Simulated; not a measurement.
# Charge state −1 of Sb_Al in AlN (F-43m), part 2 of 2

One charge state (−1) of a substitutional impurity in AlN (F-43m), run in a cell of 54 host atoms with 1 Al taken out and 1 Sb put in.

Plane-wave PAW DFT, r2SCAN; relaxation and single points of a defect supercell at fixed charge in a uniform background.

So far: Set-up; Geometry, r2SCAN.

## 2. Geometry, r2SCAN (continued)

Level of this step: plane-wave PAW DFT, r2SCAN; relaxation of all atoms of a defect supercell at fixed charge in a uniform background; PAW set soft_1.

Step by step:

```
step  energy less that of the first step (eV)  largest force component (eV/Å)
   1                                   0.0000                          4.0534
   2                                  -2.8223                          2.0762
   3                                  -4.1105                          0.7656
   4                                  -4.4313                          0.5686
   5                                  -4.3754                          1.1059
   6                                  -4.6027                          0.4159
   7                                  -4.6665                          0.4288
   8                                  -4.7181                          0.5370
   9                                  -4.7703                          0.2799
  10                                  -4.7899                          0.1957
  11                                  -4.7979                          0.4248
  12                                  -4.8210                          0.3411
  13                                  -4.6420                          1.4308
  14                                  -4.8698                          0.2098
  15                                  -4.8571                          0.5473
  16                                  -4.8921                          0.1331
  17                                  -4.9067                          0.1618
  18                                  -4.9166                          0.2430
  19                                  -4.9285                          0.1533
  20                                  -4.9362                          0.0539
  21                                  -4.9370                          0.0238
  22                                  -4.9371                          0.0153
```

Relaxation steps 5, 13, 15 were tried and not accepted.

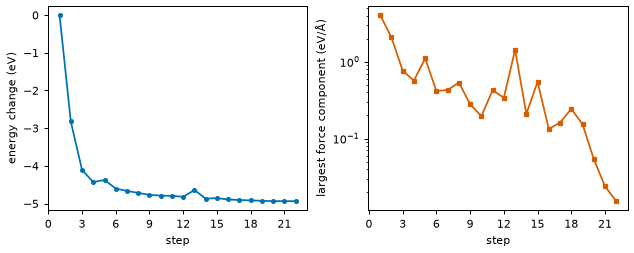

Energy and largest force along the relaxation.

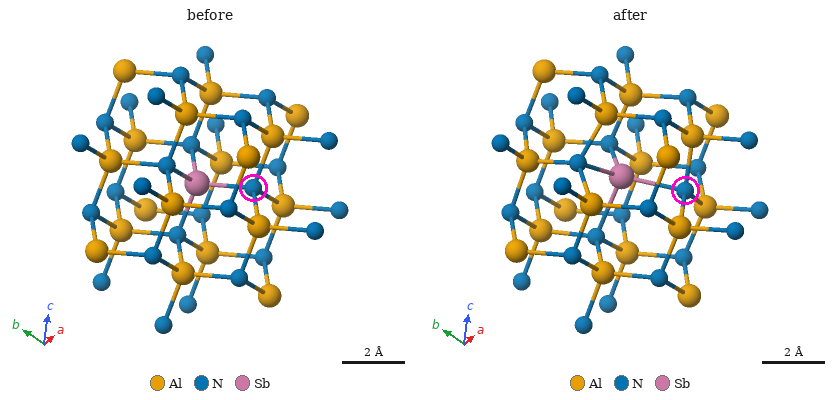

Before and after: the atoms that start within 5 Å of the centre. N30, which moves most, is ringed if it is among them.

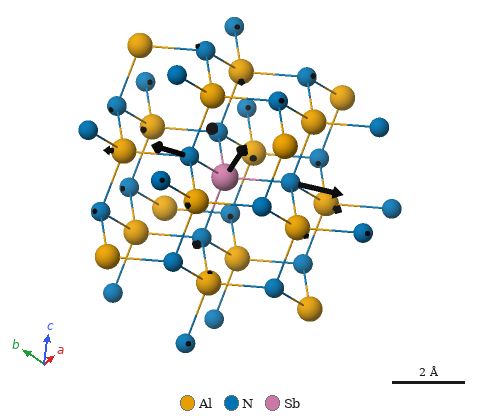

Displacements in the relaxation from the typed sites near the centre, exaggerated, the mean shift taken out; the longest in the cell stands for 0.41 Å.

The atoms that moved most (Å, from the sites as typed, ahead of the random displacement, the mean shift of all atoms taken out):

```
atom      dx      dy      dz  length
 N30  -0.289   0.239  -0.156   0.407
 N18   0.238  -0.289  -0.155   0.405
Sb35   0.121   0.122  -0.318   0.361
 N36   0.053   0.053   0.183   0.198
 N34  -0.028  -0.028   0.090   0.098
 Al5   0.053  -0.072   0.021   0.092
Al47  -0.072   0.053   0.020   0.092
Al31  -0.040  -0.040  -0.022   0.061
```

The largest force component ends at 0.0153 eV/Å, within the tolerance of 0.02 eV/Å. The energy fell by 4.94 eV, counted from the randomly displaced start.

Neighbours of Sb35 at the end:

```
atom  distance (Å)
 N18         2.141
 N30         2.142
 N36         2.153
 N34         2.309
Al25         2.780
Al13         2.781
Al31         2.877
Al29         3.009
Al17         3.011
```

## 3. Single point

The relaxed structure is kept and the sampling changed to a 2×2×2 shifted mesh. This run also reports how far each state near the gap is spread, and the spin density at the nuclei.

The sampling is now a 2×2×2 shifted mesh.

Contents of qm1_M1.point/input.yaml:

```yaml
crystal:
  checkpoint: "../qm1_M1.relax.run"
  host: checkpoint
total_charge: -1
basis:
  ecutwfc: 500
  xc_grid: 2
hamiltonian:
  xc: r2scan
  pseudopotentials: { kind: paw, paw: { folder: soft_1 } }
kpoints:
  mp_grid: { grid: [2, 2, 2], shift: [0.5, 0.5, 0.5] }
magnetization:
  spin_polarized: true
  initial_magnetization: 1
  spin_locking: { lock_magnetization: hard }
scf:
  occupations: { method: fermi_dirac, width: 0.01 }
  max_iter: 100
output:
  forces: true
  eigenvalues: true
  charged_corrections:
    epsilon: 4.64
    static_epsilon: 8.51
    defect_position: [0.333333, 0.666667, 0.666667]
  eigenstates: { localisation: true }
  populations: true
  efg: {}
checkpoint:
  read: "../qm1_M1.relax.run"
  write: "../qm1_M1.point.run"
  compress: false
  write_wavefunctions: false
  write_every: 100000
```

On the command line:

```
dft run input.yaml --threads 4 --pin off --max-ram 7536MiB --backend cpu --events-out ev --progress --plain --runs-dir out
```

Numbers of over 12 decimals in the logs are rounded to 6 here.

Log:

```text
[...]
crystal.checkpoint: the structure is that of <dir>, a `relax` run, at its step 22: its result, under r2scan at a charge of -1 e; 54 atoms read, 0 with a starting moment; crystal.structure_sha256 for this input is
Sb: output.efg is read without spin–orbit coupling, which moves field gradients at and beside such atoms by some per cent and up to a factor of two; PAW files take it under magnetization.noncollinear and magnetization.spin_orbit
[...]
Crystal: 54 atoms, lattice volume = 563.102 Å³
Basis set: ecut = 500 eV, 14331 PW (Γ), exchange–correlation on 144×144×144 points (8 copies of the dense FFT grid, shifted against one another)
Bands: 169, of which v1, the nominal top of the filled ones, is band 115 counted from 1 (114 counted from 0)
Symmetry: 1 space group operations
[...]
k-points: 4 of 8 (time reversal used)
[...]
Stability of the state it starts from, as read at its close in the collinear treatment: not read, because the mixer in use, unlike msr1, does not test its closes by its own steps (another_mixer); its run was given moments
Starting moments: Σ|m| = 1 μB on 54 of 54 sites; this step starts from the density that it was given
[...]
SCF iter  11: F=-31007.727566 eV  HF=-31007.727566 eV  |F-HF|=2.03e-9  |Δ(HF+E_count)|=   1.07e-8  Δρ=6.25e-7 (↑6.25e-7 ↓6.00e-7)  dr2=4.59e-9  dr2_τ=7.08e-11  dr2_m=1.96e-10  M=1.000 μB ∫|m|=1.146 μB  ethr=1.49e-11  ⟨swp⟩=3.5  Hψ=3220  notcnv=0
SCF 1 converged in 11 iterations: F = -31007.727566 eV  dr2 = 4.59e-9
[...]
this state was not tested for a lower state beside it, because the mixer in use, unlike msr1, does not test its closes by its own steps (another_mixer; see scf.mixing.algorithm and scf.lower_state_search)
SCF converged after 11 iterations
Magnetization: 1.0000 μB (115.0000 up, 114.0000 down)
Absolute magnetization: 1.1514 μB (∫|ρ↑−ρ↓|, with the PAW one-centre terms)
[...]
Per-site moments (μB) at R_I (Å): [(0.000376862, 0.771648), (0.000410307, 0.777685), (0.000523786, 0.777534), [... 51 left out ...]
Free energy (F): -31007.727566 eV
[...]
Internal energy: -31007.727566 eV  (E = F + TS)
E sigma→0 (E₀):  -31007.727566 eV
Fermi energy:    11.034426 (↑ 11.124517, ↓ 10.774118) eV
[...]
--- Forces (eV/Å), atoms counted from 1 ---
  atom   1  Al     0.05149270     0.04700067     0.03933569
  atom   2  N     -0.05122771    -0.01060290    -0.01847944
  [... 10 atoms left out ...]
  atom  13  Al     0.07835189     0.13758380    -0.02219547
  [... 4 atoms left out ...]
  atom  18  N     -0.22602186     0.06672422    -0.05499272
  [... 6 atoms left out ...]
  atom  25  Al     0.14874782     0.08774695    -0.03202915
  [... 4 atoms left out ...]
  atom  30  N      0.06503709    -0.22848187    -0.05186913
  atom  31  Al     0.03944249     0.03901959     0.00125113
  [... 1 atom left out ...]
  atom  33  Al     0.00474486     0.00119402    -0.02309800
  atom  34  N      0.04955500     0.04919899    -0.00149744
  atom  35  Sb     0.00362475    -0.01134108    -0.03132535
  atom  36  N     -0.05509601    -0.05763333    -0.00096461
  [... 14 atoms left out ...]
  atom  51  Al     0.03383919     0.15444806     0.03121708
  [... 3 atoms left out ...]
  max |Σ_I F_I| component: 1.86e-2 eV/Å
--- PAW observables at the nuclei: V_zz in 10²¹ V/m², potentials from the cell's mean, atoms counted from 1 ---
  [... 24 lines on atoms farther from the defect left out ...]
  atom  13  Al V_zz =    -0.910691   η = 0.3890   by run symmetry: allowed
            electrostatic potential = -1231.323904 V   contact ρ = 10107.896459 e/Å³   contact ρ_s (e/Å³): all electrons -0.007672, valence -0.008331
  [... 8 lines on atoms farther from the defect left out ...]
  atom  18  N  V_zz =    +1.040430   η = 0.9254   by run symmetry: allowed
[...]
atom  25  Al V_zz =    -0.918688   η = 0.3801   by run symmetry: allowed
[...]
atom  30  N  V_zz =    +1.039549   η = 0.9344   by run symmetry: allowed
[...]
atom  31  Al V_zz =    +0.631620   η = 0.0789   by run symmetry: allowed
[...]
atom  33  Al V_zz =    -0.342779   η = 0.5619   by run symmetry: allowed
[...]
atom  34  N  V_zz =    +2.449828   η = 0.0017   by run symmetry: allowed
[...]
atom  35  Sb V_zz =   -34.889459   η = 0.1599   by run symmetry: allowed
[...]
atom  36  N  V_zz =    +2.162212   η = 0.2878   by run symmetry: allowed
[...]
atom  51  Al V_zz =    +0.762115   η = 0.0479   by run symmetry: allowed
[...]
--- Charged-cell corrections in eV (Makov–Payne, q = -1.000 e, ε = 4.640 of the electrons, 8.510 with the ions) ---
[...]
E_corr1          = +0.542727  (monopole, q²α_M/2εL)
  F Makov-Payne    = n/a  (the rows are of the electrons' constant alone; dft place-levels tells what screens the charge)
[...]
--- Band table (eV; the first three rows and the last of 8) ---
[...]
[... further k-points left out ...]
--- Löwdin populations: 54 sites ---
  site symbol       q [e]    m [muB]
     0     Al      1.9007     0.0035
     1      N      6.0556     0.0007
  [... 10 atoms left out ...]
    12     Al      1.9717     0.0145
  [... 4 atoms left out ...]
    17      N      6.0681     0.1103
  [... 6 atoms left out ...]
    24     Al      1.9718     0.0145
  [... 4 atoms left out ...]
    29      N      6.0686     0.1106
    30     Al      1.9600     0.0110
  [... 1 atom left out ...]
    32     Al      1.9237     0.0127
    33      N      6.0266     0.1859
    34     Sb     13.7798     0.2678
    35      N      6.0405    -0.0119
  [... 14 atoms left out ...]
    50     Al      1.9139     0.0095
  [... 3 atoms left out ...]
  spilling = 0.008376 (of n_electrons = 229.000000)
```

Elapsed: 1.9 min, on 4 threads of Arm Neoverse V1, shared host; peak memory 3 GiB; 7.5 min of CPU time.

In the SCF lines HF is the Harris–Foulkes energy and dr2 the Hartree energy of the density residual, in eV; the loop may stop once dr2 is under the threshold and the program's other checks hold. Hψ counts applications of the Hamiltonian.

Under r2SCAN at a 2×2×2 shifted mesh the largest force component on this structure is 0.23 eV/Å, so it isn't at rest in these settings.

States next to the filling edge at the first k-point, on the run's own zero (eigenstates.tsv). The participation number counts the atoms that a state is spread over, of 54; bands count from 0.

```
spin  band  energy (eV)  occupation  participation  largest share on  share
down   108        6.766        1.00           24.5               N42   0.08
down   109        6.847        1.00           27.0               N32   0.07
down   110        6.852        1.00           25.6               N40   0.07
down   111        7.133        1.00           17.9               N42   0.14
down   112        7.183        1.00           11.9               N34   0.19
down   113       10.010        1.00            7.9              Sb35   0.22
down   114       11.322        0.00           10.0              Sb35   0.25
down   115       12.053        0.00           36.1              Sb35   0.09
down   116       12.241        0.00           49.9              Sb35   0.03
down   117       12.351        0.00           44.5               Al5   0.04
down   118       12.563        0.00           47.7              Sb35   0.05
  up   109        6.816        1.00           29.5               N40   0.06
  up   110        6.821        1.00           29.4               N42   0.09
  up   111        7.064        1.00           18.6               N34   0.12
  up   112        7.075        1.00           21.9               N42   0.11
  up   113        9.747        1.00            7.3              Sb35   0.21
  up   114       10.444        1.00            9.2              Sb35   0.27
  up   115       11.894        0.00           21.0              Sb35   0.15
  up   116       12.212        0.00           49.3              Sb35   0.04
  up   117       12.290        0.00           43.6               Al5   0.04
  up   118       12.500        0.00           47.4              Sb35   0.04
  up   119       12.872        0.00           43.4              Sb35   0.06
```

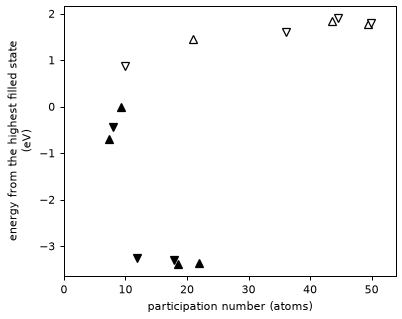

States next to the filling edge at the first k-point: energy against spread. Filled marks are occupied, open marks empty; triangles up and down are the spins.

Under r2SCAN at the first k-point of a 2×2×2 shifted mesh, the highest filled state is spin up, spread over 9 of 54 atoms, and the lowest empty one, 0.88 eV above it, is spin down, spread over 10 of 54 atoms.

Löwdin populations of the atoms near the centre, and their excess over far atoms of the same element, which can also hold differences between inequivalent host sites (the log counts sites from 0):

```
atom  distance from the centre (Å)  electrons  excess
Sb35                          0.36     13.780       -
 N34                          1.98      6.027  -0.032
 N36                          2.06      6.040  -0.018
 N18                          2.29      6.068   0.010
 N30                          2.29      6.069   0.010
Al31                          3.03      1.960   0.060
Al33                          3.07      1.924   0.024
Al25                          3.09      1.972   0.072
```

The largest moments in the atoms' spheres: N34 0.14, N30 0.09, N18 0.09, Sb35 0.07, N12 0.01, N42 0.01 μB.

Contact couplings A = (2/3) μ0 ge μB gN μN ρs / (2S h), for each element's most abundant magnetic isotope:

```
atom  isotope  distance from the centre (Å)  contact spin density (e/Å³)  A (MHz)
Sb35    121Sb                          0.36                         18.8   2998.2
 N34      14N                          1.98                         1.53     73.4
 N30      14N                          2.29                        0.418     20.0
 N18      14N                          2.29                        0.417     19.9
Al33     27Al                          3.07                      -0.0646    -11.2
 N12      14N                          3.61                        0.217     10.4
Al29     27Al                          3.13                      -0.0547     -9.4
Al17     27Al                          3.13                      -0.0545     -9.4
Al11     27Al                          5.34                       0.0382      6.6
 N20      14N                          4.74                        0.110      5.3
```

From the caveats of place-levels on the r2SCAN run of this state at a 2×2×2 shifted mesh, each cut to its opening words:

- charge −1 (1 μB): it parts from the run at its places by a charge that spreads by about 1.6 Å along one vector (1.3 Å or more is wide), by its potential at epsilon 4.64, taken [...]
- charge −1 (1 μB): its alignment with the host at atomic sites is doubtful: the mean over the far sites moves by +0.2256 eV from their farther parts to their nearer, more than [...]
- charge −1 (1 μB): flagged: stability check not made

## 4. What came out

| Item | Value |
| --- | --- |
| charge | −1 |
| total moment | 1.00 μB, locked in the input |
| energy gained in the first finished relaxation of this state as set up | 4.94 eV, from the randomly displaced start |
| largest displacement from the ideal sites | 0.41 Å |
| neighbours of Sb35 | N 2.14, N 2.14, N 2.15, N 2.31, Al 2.78, Al 2.78 Å |
| move of Sb35 off its site | 0.36 Å |
| highest filled state at the first k-point | spin up, spread over 9 of 54 atoms |
| lowest empty state at the first k-point | 0.88 eV above it, spin down, spread over 10 of 54 atoms |

At charge −1 the cell relaxes by 4.94 eV from its start (a figure that depends in part on that start) in its first finished relaxation; after the last one (r2SCAN) atoms stand up to 0.41 Å from the ideal sites; at the first k-point the highest filled state is spread over 9 of 54 atoms and the lowest empty one lies 0.88 eV above it. place-levels (r2SCAN) holds charge −1 at 1 μB, and puts (0/−1) at 4.35 eV above the valence top, with a gap of 3.92 eV. The energy fell by 4.937 eV from the randomly displaced start; against the sites as typed, N30 ends farthest off, by 0.41 Å, once the mean shift is taken out. Against a neutral run at the same places, place-levels reads the difference in charge as wide (1.58 Å where it is widest against the cell, wide from 1.31 Å); the carrier so read can be that of either run. Keep in mind: r2SCAN makes the gap too small and tends to spread out bound carriers; spin–orbit coupling, which can matter with heavy atoms, is left out; force components of up to 0.23 eV/Å remain in a run at the final settings.

[Logs are printed without paths, hosts, clocks, repeated set-up lines and the standing remarks that a program may print on its own settings, such as how far it seeks lower states.]

[Hosts, paths, dates, database ids (printed as entryN), source tags and the programs' standing remarks are cut or masked in the printed files.]

[A defect's name tells the site on which it was built; relaxed atoms can leave that site.]

[For some hosts the program warned that the k-mesh of the response run may be too coarse for force constants and the static dielectric constant; such warnings are not shown here.]
